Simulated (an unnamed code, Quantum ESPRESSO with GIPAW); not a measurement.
# Assigning the 29Si lines of SiO2

The values are calculated: DFT, PBEsol, plane-wave PAW (pslibrary 1.0.0 recipes), scalar-relativistic, GIPAW shieldings (Quantum ESPRESSO with GIPAW, a patched development version). Shieldings are without the macroscopic shape term, which is common to all sites.

```cif
data_structure
_symmetry_space_group_name_H-M 'P 1'
_symmetry_Int_Tables_number 1
_cell_length_a 5.2383
_cell_length_b 7.4406
_cell_length_c 8.1229
_cell_angle_alpha 90.000
_cell_angle_beta 90.000
_cell_angle_gamma 90.000
_cell_volume 316.60
loop_
_atom_site_label
_atom_site_type_symbol
_atom_site_fract_x
_atom_site_fract_y
_atom_site_fract_z
_atom_site_occupancy
Si1 Si 0.75000 0.50000 0.61337 1
Si2 Si 0.25000 0.50000 0.38663 1
Si3 Si 0.25000 0.78800 0.10495 1
Si4 Si 0.75000 0.21200 0.89505 1
Si5 Si 0.75000 0.78800 0.89505 1
Si6 Si 0.25000 0.21200 0.10495 1
O7 O 0.00000 0.50000 0.50000 1
O8 O 0.50000 0.50000 0.50000 1
O9 O 0.25000 0.68034 0.27629 1
O10 O 0.75000 0.31966 0.72371 1
O11 O 0.75000 0.68034 0.72371 1
O12 O 0.25000 0.31966 0.27629 1
O13 O 0.75000 0.00000 0.85279 1
O14 O 0.25000 0.00000 0.14721 1
O15 O 0.50000 0.26640 0.00000 1
O16 O 0.00000 0.73360 0.00000 1
O17 O 0.50000 0.73360 0.00000 1
O18 O 0.00000 0.26640 0.00000 1
```

The cell is a computed entry of the Materials Project; it need not be the form that is stable at ambient conditions. The coordinates shown are those after relaxation (atoms relaxed).

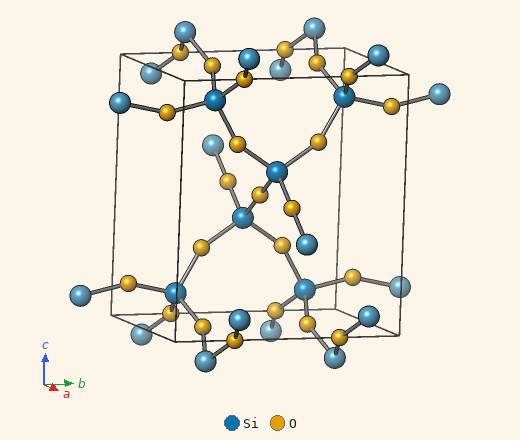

The structure (silicon blue, oxygen orange). Some periodic images of atoms are drawn too.

The Si sites:

| site | atom no. | atoms in cell | site symmetry | surroundings | bonds (Å) |
| --- | --- | --- | --- | --- | --- |
| Si(1) | 1 | 2 | mm2 | SiO4, Q4 | 1.60 to 1.61 |
| Si(2) | 3 | 4 | m | SiO4, Q4 | 1.61 to 1.61 |

The lines to be assigned:

| line | σ_iso (ppm) | relative area | span (ppm) | skew |
| --- | --- | --- | --- | --- |
| A | 446.8 | 1 | 9.2 | 0.49 |
| B | 439.4 | 2 | 14.2 | 0.68 |

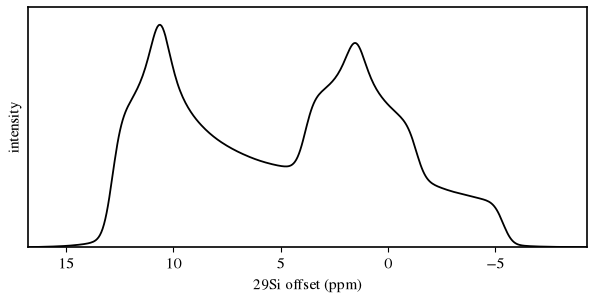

Simulated spectrum: 29Si static powder, 14.1 T (119.4 MHz), lines broadened by 0.8 ppm; the axis counts ppm from the isotropic position of the most shielded site, as −Δσ; rigid lattice, with dipolar and J couplings left out. Most prominent maxima (ppm: height): 10.6: 1.00, 1.5: 0.92.

**Question.** Which site gives which line?

By the calculation: A is Si(1) (SiO4, Q4); B is Si(2) (SiO4, Q4). The areas settle A and B, whose multiplicities are unique.

Wall times in the study that this comes from, which may hold more runs than are used here (PBEsol, SiO2, 18 atoms, k-mesh 3×2×2, cutoff 55 Ry), all on 4 MPI ranks of Arm Neoverse V1, shared host:

| program | run | wall time |
| --- | --- | --- |
| Quantum ESPRESSO's pw.x | SCF | 2.1 min |
| Quantum ESPRESSO's gipaw.x | NMR shieldings | 6 min |

Each time is that of one step. Some steps read the files of earlier runs, which need not all be listed here.

[Banner, clock, file and message-heading lines were taken out of the pw.x and gipaw.x logs.]

[Logs are printed without paths, hosts, clocks, repeated set-up lines and the standing remarks that a program may print on its own settings, such as how far it seeks lower states.]

[Hosts, paths, dates, database ids (printed as entryN), source tags and the programs' standing remarks are cut or masked in the printed files.]

[This study's Quantum ESPRESSO runs used a patched development version (8.0dev).]
